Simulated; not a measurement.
**AlClO: Born-Oppenheimer dynamics**

What does AlClO do in its first 25 fs at constant energy, with the temperature set to 700 K?

Computed with an electronic-structure code, Gaussian basis. Level: r2SCAN/6-31G* with D3(BJ) with three-body dispersion.

### 1 The relaxed structure

The structure was relaxed beforehand with PBE0-D4 in a triple-zeta def2 set.

SMILES `[O]=[Al][Cl]`, 3 atoms, charge 0, spin multiplicity 1.

Atoms are counted from 1 here; the program's logs count them from 0.

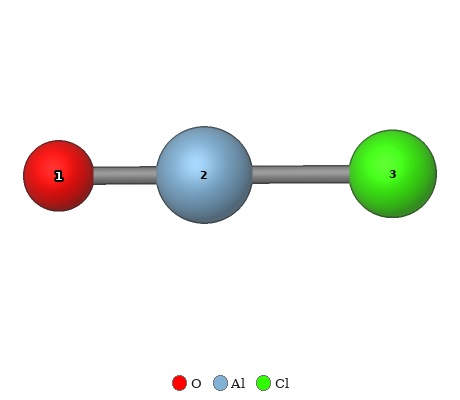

The structure; oxygen red, aluminium light blue, chlorine green; atoms are numbered from 1 in the order of the file.

### 2 Dynamics

The input, in.yaml:

```yaml
crystal:
  periodic: [false, false, false]
  atoms:
    - {symbol: O, position_ang: [0.109491, 1.726089, 0.250583]}
    - {symbol: Al, position_ang: [0.009737, 0.153532, 0.022293]}
    - {symbol: Cl, position_ang: [-0.119238, -1.879631, -0.272866]}
basis:
  gaussian: {orbitals: "6-31G*"}
hamiltonian: {xc: {name: r2SCAN}, dispersion: d3bjatm}
md: {timestep: 0.5 fs, n_steps: 50, ensemble: nve, temperature: 700, initial_velocities: maxwell_boltzmann, seed: 381}
```

On the command line:

```bash
$ dft run in.yaml --threads 4 --pin off --events-out ev --progress --plain --max-ram 10444MiB
```

The program printed:

```text
Functional definition: r2SCAN
  name "r2SCAN"
  cite "Furness, Kaplan, Ning, Perdew & Sun, J. Phys. Chem. Lett. 11, 8208 (2020) doi:10.1021/acs.jpclett.0c02405"
  cite "Furness, Kaplan, Ning, Perdew & Sun, J. Phys. Chem. Lett. 11, 9248 (2020) doi:10.1021/acs.jpclett.0c03077"
  parent r2scan
  parameter k0 = 0.174
  parameter k1 = 0.065
  parameter a1 = 4.9479
  exchange = r2scan_x(k0 = k0, k1 = k1, a1 = a1)
  correlation = r2scan_c
562 factors; their error is unknown
mean field evaluation 1: about -21153.2846 eV, gradient 7.2e1 eV
mean field evaluation 2: about -20977.8099 eV, gradient 1.8e2 eV
mean field evaluation 4: about -21162.8736 eV, gradient 2.2e1 eV
mean field evaluation 8: about -21164.2863 eV, gradient 8.9e-1 eV
mean field evaluation 16: about -21164.2675 eV, gradient 3.9e-6 eV
mean field -21164.26754947 eV, -777.7724867874 hartree, gradient 4.1e-6 eV, S^2 0.000000; 0 other end points of the search recorded, 0 dependent functions left out
the calculation of the forces begins
reference -21164.26756121 eV, -777.7724872188 hartree; 19, 19 occupied and 34, 34 virtual orbitals, 562 factors
md step     0: t =     0.00 fs  T =   700.0 K  F+E_penalty+E_count = -21164.28106288 eV  E_kin = 0.090482 eV  conserved = -21164.19058088 eV  (29 SCF iters)
these checks for a lower state are left out or cut short: starts, cluster_reference, orbital_swaps, neighbouring_geometries, increment
562 factors; their error is unknown
mean field -21164.26986018 eV, -777.7725717044 hartree, gradient 1.1e-5 eV, S^2 0.000000; 0 other end points of the search recorded, 0 dependent functions left out
the calculation of the forces begins
reference -21164.26987191 eV, -777.7725721355 hartree; 19, 19 occupied and 34, 34 virtual orbitals, 562 factors
md step     1: t =     0.50 fs  T =   717.8 K  F+E_penalty+E_count = -21164.28336808 eV  E_kin = 0.092784 eV  conserved = -21164.19058440 eV  (30 SCF iters)
these checks for a lower state are left out or cut short: starts, cluster_reference, orbital_swaps, neighbouring_geometries, increment
562 factors; their error is unknown
mean field evaluation 32: about -21164.2718 eV, gradient 1.3e-5 eV
mean field -21164.27179908 eV, -777.7726429576 hartree, gradient 1.3e-5 eV, S^2 0.000000; 0 other end points of the search recorded, 0 dependent functions left out
the calculation of the forces begins
reference -21164.27181080 eV, -777.7726433884 hartree; 19, 19 occupied and 34, 34 virtual orbitals, 562 factors
md step     2: t =     1.00 fs  T =   732.7 K  F+E_penalty+E_count = -21164.28530133 eV  E_kin = 0.094714 eV  conserved = -21164.19058733 eV  (30 SCF iters)
[... from here on, the SCF cycles and remarks between the steps are left out ...]
md step     3: t =     1.50 fs  T =   744.4 K  F+E_penalty+E_count = -21164.28681475 eV  E_kin = 0.096225 eV  conserved = -21164.19058962 eV  (30 SCF iters)
md step     4: t =     2.00 fs  T =   752.6 K  F+E_penalty+E_count = -21164.28787045 eV  E_kin = 0.097279 eV  conserved = -21164.19059119 eV  (30 SCF iters)
md step     5: t =     2.50 fs  T =   757.0 K  F+E_penalty+E_count = -21164.28844180 eV  E_kin = 0.097850 eV  conserved = -21164.19059184 eV  (30 SCF iters)
md step     6: t =     3.00 fs  T =   757.6 K  F+E_penalty+E_count = -21164.28851467 eV  E_kin = 0.097923 eV  conserved = -21164.19059176 eV  (30 SCF iters)
md step     7: t =     3.50 fs  T =   754.3 K  F+E_penalty+E_count = -21164.28808714 eV  E_kin = 0.097496 eV  conserved = -21164.19059105 eV  (30 SCF iters)
md step     8: t =     4.00 fs  T =   747.2 K  F+E_penalty+E_count = -21164.28716910 eV  E_kin = 0.096579 eV  conserved = -21164.19058962 eV  (30 SCF iters)
md step     9: t =     4.50 fs  T =   736.5 K  F+E_penalty+E_count = -21164.28578186 eV  E_kin = 0.095194 eV  conserved = -21164.19058758 eV  (30 SCF iters)
md step    10: t =     5.00 fs  T =   722.4 K  F+E_penalty+E_count = -21164.28395700 eV  E_kin = 0.093372 eV  conserved = -21164.19058516 eV  (30 SCF iters)
md step    11: t =     5.50 fs  T =   705.2 K  F+E_penalty+E_count = -21164.28173446 eV  E_kin = 0.091152 eV  conserved = -21164.19058219 eV  (30 SCF iters)
md step    12: t =     6.00 fs  T =   685.3 K  F+E_penalty+E_count = -21164.27916173 eV  E_kin = 0.088583 eV  conserved = -21164.19057882 eV  (30 SCF iters)
md step    13: t =     6.50 fs  T =   663.1 K  F+E_penalty+E_count = -21164.27629179 eV  E_kin = 0.085717 eV  conserved = -21164.19057521 eV  (24 SCF iters)
md step    14: t =     7.00 fs  T =   639.1 K  F+E_penalty+E_count = -21164.27318131 eV  E_kin = 0.082610 eV  conserved = -21164.19057149 eV  (25 SCF iters)
md step    15: t =     7.50 fs  T =   613.7 K  F+E_penalty+E_count = -21164.26988883 eV  E_kin = 0.079321 eV  conserved = -21164.19056777 eV  (24 SCF iters)
md step    16: t =     8.00 fs  T =   587.3 K  F+E_penalty+E_count = -21164.26647304 eV  E_kin = 0.075909 eV  conserved = -21164.19056416 eV  (25 SCF iters)
md step    17: t =     8.50 fs  T =   560.3 K  F+E_penalty+E_count = -21164.26299105 eV  E_kin = 0.072430 eV  conserved = -21164.19056071 eV  (24 SCF iters)
md step    18: t =     9.00 fs  T =   533.3 K  F+E_penalty+E_count = -21164.25949703 eV  E_kin = 0.068939 eV  conserved = -21164.19055758 eV  (25 SCF iters)
md step    19: t =     9.50 fs  T =   506.6 K  F+E_penalty+E_count = -21164.25604056 eV  E_kin = 0.065486 eV  conserved = -21164.19055469 eV  (24 SCF iters)
md step    20: t =    10.00 fs  T =   480.5 K  F+E_penalty+E_count = -21164.25266611 eV  E_kin = 0.062114 eV  conserved = -21164.19055229 eV  (30 SCF iters)
md step    21: t =    10.50 fs  T =   455.4 K  F+E_penalty+E_count = -21164.24941148 eV  E_kin = 0.058861 eV  conserved = -21164.19055033 eV  (25 SCF iters)
md step    22: t =    11.00 fs  T =   431.4 K  F+E_penalty+E_count = -21164.24630761 eV  E_kin = 0.055759 eV  conserved = -21164.19054883 eV  (24 SCF iters)
md step    23: t =    11.50 fs  T =   408.7 K  F+E_penalty+E_count = -21164.24337809 eV  E_kin = 0.052830 eV  conserved = -21164.19054780 eV  (25 SCF iters)
md step    24: t =    12.00 fs  T =   387.5 K  F+E_penalty+E_count = -21164.24063895 eV  E_kin = 0.050092 eV  conserved = -21164.19054714 eV  (24 SCF iters)
md step    25: t =    12.50 fs  T =   367.9 K  F+E_penalty+E_count = -21164.23809903 eV  E_kin = 0.047552 eV  conserved = -21164.19054701 eV  (25 SCF iters)
md step    26: t =    13.00 fs  T =   349.8 K  F+E_penalty+E_count = -21164.23575985 eV  E_kin = 0.045213 eV  conserved = -21164.19054730 eV  (25 SCF iters)
md step    27: t =    13.50 fs  T =   333.2 K  F+E_penalty+E_count = -21164.23361636 eV  E_kin = 0.043068 eV  conserved = -21164.19054796 eV  (25 SCF iters)
md step    28: t =    14.00 fs  T =   318.0 K  F+E_penalty+E_count = -21164.23165764 eV  E_kin = 0.041109 eV  conserved = -21164.19054899 eV  (25 SCF iters)
md step    29: t =    14.50 fs  T =   304.2 K  F+E_penalty+E_count = -21164.22986753 eV  E_kin = 0.039317 eV  conserved = -21164.19055022 eV  (26 SCF iters)
md step    30: t =    15.00 fs  T =   291.5 K  F+E_penalty+E_count = -21164.22822668 eV  E_kin = 0.037674 eV  conserved = -21164.19055237 eV  (26 SCF iters)
md step    31: t =    15.50 fs  T =   279.7 K  F+E_penalty+E_count = -21164.22671059 eV  E_kin = 0.036157 eV  conserved = -21164.19055390 eV  (25 SCF iters)
md step    32: t =    16.00 fs  T =   268.8 K  F+E_penalty+E_count = -21164.22529526 eV  E_kin = 0.034740 eV  conserved = -21164.19055546 eV  (26 SCF iters)
md step    33: t =    16.50 fs  T =   258.4 K  F+E_penalty+E_count = -21164.22395558 eV  E_kin = 0.033399 eV  conserved = -21164.19055696 eV  (25 SCF iters)
md step    34: t =    17.00 fs  T =   248.4 K  F+E_penalty+E_count = -21164.22266774 eV  E_kin = 0.032109 eV  conserved = -21164.19055869 eV  (26 SCF iters)
md step    35: t =    17.50 fs  T =   238.7 K  F+E_penalty+E_count = -21164.22140911 eV  E_kin = 0.030849 eV  conserved = -21164.19055985 eV  (25 SCF iters)
md step    36: t =    18.00 fs  T =   229.0 K  F+E_penalty+E_count = -21164.22016166 eV  E_kin = 0.029601 eV  conserved = -21164.19056072 eV  (24 SCF iters)
md step    37: t =    18.50 fs  T =   219.3 K  F+E_penalty+E_count = -21164.21891164 eV  E_kin = 0.028350 eV  conserved = -21164.19056124 eV  (25 SCF iters)
md step    38: t =    19.00 fs  T =   209.6 K  F+E_penalty+E_count = -21164.21765097 eV  E_kin = 0.027090 eV  conserved = -21164.19056136 eV  (25 SCF iters)
md step    39: t =    19.50 fs  T =   199.7 K  F+E_penalty+E_count = -21164.21637801 eV  E_kin = 0.025817 eV  conserved = -21164.19056104 eV  (24 SCF iters)
md step    40: t =    20.00 fs  T =   189.8 K  F+E_penalty+E_count = -21164.21509807 eV  E_kin = 0.024538 eV  conserved = -21164.19056028 eV  (25 SCF iters)
md step    41: t =    20.50 fs  T =   180.0 K  F+E_penalty+E_count = -21164.21382370 eV  E_kin = 0.023265 eV  conserved = -21164.19055907 eV  (24 SCF iters)
md step    42: t =    21.00 fs  T =   170.3 K  F+E_penalty+E_count = -21164.21257452 eV  E_kin = 0.022017 eV  conserved = -21164.19055744 eV  (26 SCF iters)
md step    43: t =    21.50 fs  T =   161.1 K  F+E_penalty+E_count = -21164.21137686 eV  E_kin = 0.020821 eV  conserved = -21164.19055544 eV  (26 SCF iters)
md step    44: t =    22.00 fs  T =   152.5 K  F+E_penalty+E_count = -21164.21026292 eV  E_kin = 0.019710 eV  conserved = -21164.19055314 eV  (31 SCF iters)
md step    45: t =    22.50 fs  T =   144.8 K  F+E_penalty+E_count = -21164.20926969 eV  E_kin = 0.018719 eV  conserved = -21164.19055062 eV  (24 SCF iters)
md step    46: t =    23.00 fs  T =   138.4 K  F+E_penalty+E_count = -21164.20843750 eV  E_kin = 0.017890 eV  conserved = -21164.19054795 eV  (24 SCF iters)
md step    47: t =    23.50 fs  T =   133.6 K  F+E_penalty+E_count = -21164.20780862 eV  E_kin = 0.017263 eV  conserved = -21164.19054548 eV  (23 SCF iters)
md step    48: t =    24.00 fs  T =   130.6 K  F+E_penalty+E_count = -21164.20742464 eV  E_kin = 0.016882 eV  conserved = -21164.19054299 eV  (23 SCF iters)
md step    49: t =    24.50 fs  T =   129.9 K  F+E_penalty+E_count = -21164.20732547 eV  E_kin = 0.016785 eV  conserved = -21164.19054077 eV  (24 SCF iters)
these checks for a lower state are left out or cut short: starts, cluster_reference, orbital_swaps, neighbouring_geometries, increment
562 factors; their error is unknown
mean field evaluation 416: about -21164.1942 eV, gradient 3.9e-5 eV
mean field -21164.19415585 eV, -777.7697896215 hartree, gradient 1.4e-5 eV, S^2 0.000000; 0 other end points of the search recorded, 0 dependent functions left out
the calculation of the forces begins
reference -21164.19416746 eV, -777.7697900483 hartree; 19, 19 occupied and 34, 34 virtual orbitals, 562 factors
562 factors; their error is unknown
mean field -21164.19415585 eV, -777.7697896215 hartree, gradient 1.4e-5 eV, S^2 0.000000; 1 other end points of the search recorded, 0 dependent functions left out
the calculation of the forces begins
reference -21164.19416746 eV, -777.7697900483 hartree; 19, 19 occupied and 34, 34 virtual orbitals, 562 factors
md step    50: t =    25.00 fs  T =   131.6 K  F+E_penalty+E_count = -21164.20754672 eV  E_kin = 0.017008 eV  conserved = -21164.19053891 eV  (31 SCF iters)
Total energy: -21164.20755834 eV, -777.7702821537 hartree
Atom 0 at     0.054902     1.776417     0.286887 Å, force     0.083849     0.303191     0.011588 eV/Å
Atom 1 at     0.074236     0.201062    -0.001663 Å, force    -0.287222    -1.666845    -0.150903 eV/Å
Atom 2 at    -0.143693    -1.938521    -0.271017 Å, force     0.203373     1.363653     0.139315 eV/Å
Dipole moment:     0.069687    -0.532950    -0.129307 e Å
```

Wall time 24 s (4 threads of Arm Neoverse V2, shared host).

### 3 Frames and traces

One row in 4; energies are counted from the first frame:

```tsv
time (fs)	T (K)	potential (meV)	conserved (meV)	Al2–Cl3 (Å)
0.0	700	0.0	0.00	2.059
2.0	753	-6.8	-0.01	2.070
4.0	747	-6.1	-0.01	2.081
6.0	685	1.9	0.00	2.092
8.0	587	14.6	0.02	2.103
10.0	481	28.4	0.03	2.114
12.0	388	40.4	0.03	2.125
14.0	318	49.4	0.03	2.137
16.0	269	55.8	0.03	2.147
18.0	229	60.9	0.02	2.156
20.0	190	66.0	0.02	2.163
22.0	152	70.8	0.03	2.167
24.0	131	73.6	0.04	2.168
```

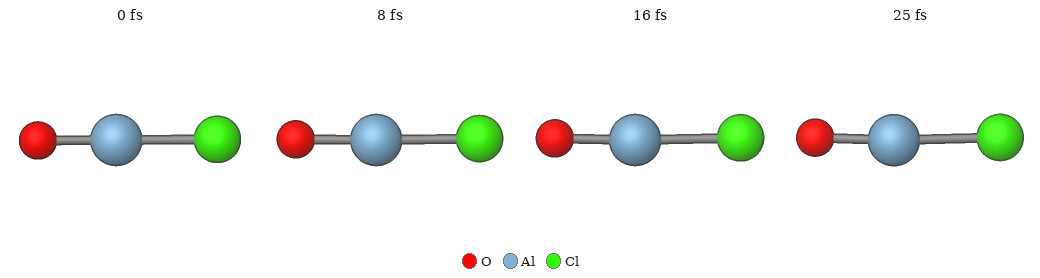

Four frames; sticks are those of the first frame.

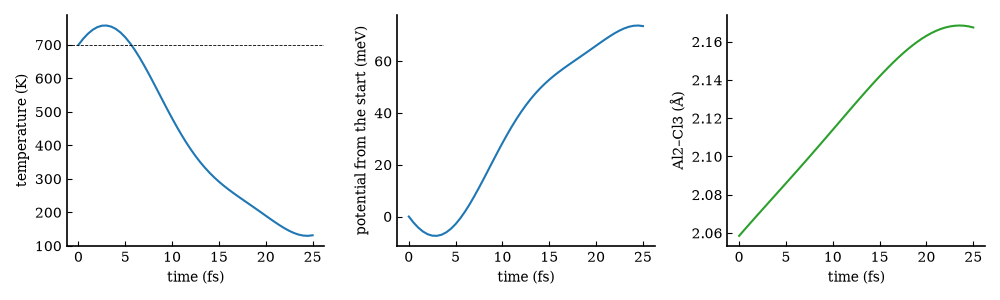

Temperature (the set value dashed), potential energy and the bond that swings most.

Positions (Å) and forces (eV/Å) at 25.0 fs:

```xyz
3

O     0.055    1.776    0.287    0.084    0.303    0.012
Al    0.074    0.201   -0.002   -0.287   -1.667   -0.151
Cl   -0.144   -1.939   -0.271    0.203    1.364    0.139
```

### 4 Outcome

| quantity | value |
| --- | --- |
| length | 50 steps of 0.5 fs |
| temperature, first and last frame | 700, 132 K |
| temperature, second half | mean 222 K, from 130 to 368 K |
| swing of the potential | 81 meV |
| largest change of the conserved energy | 0.04 meV |
| range of Al2–Cl3 | 2.059 to 2.168 Å |

**Reading.** The temperature starts at 700 K and ranges from 130 to 758 K; in so small a system it swings widely. The conserved energy moves by 0.04 meV, 0.1 % of the potential's swing, so the step is short enough for this stretch. Al2–Cl3 swings most, by 0.11 Å; no bond breaks. A run of 25 fs gives no averages.
